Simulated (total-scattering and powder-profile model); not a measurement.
# Thermal motion in the pair distribution function of Ti₅P₃

Ti₅P₃ in the orthorhombic space group Pnma, a = 9.780 Å, b = 7.403 Å and c = 6.490 Å (computed by DFT). G(r) was computed for X-rays from the same positions with three strengths of thermal motion, and cut at Q = 25 Å⁻¹.

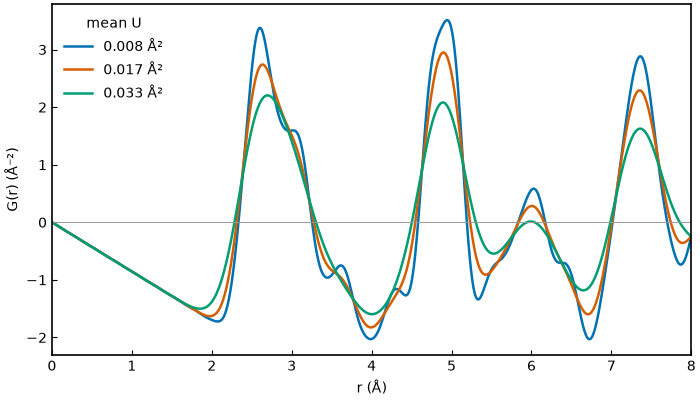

The highest peak shown, at 4.95 Å, sinks from 3.5 to 2.1 Å⁻² as the mean square displacement of the atoms (along one direction) goes from 0.008 to 0.033 Å². A pair's distance spreads by the displacements of both atoms, so its peak has the variance Uᵢ + Uⱼ; the number of pairs, and with it the area, stays. The model lets near neighbours move partly together, which keeps the first peaks sharper than the far ones. Whether Ti₅P₃ takes this structure at room conditions isn't tested here.
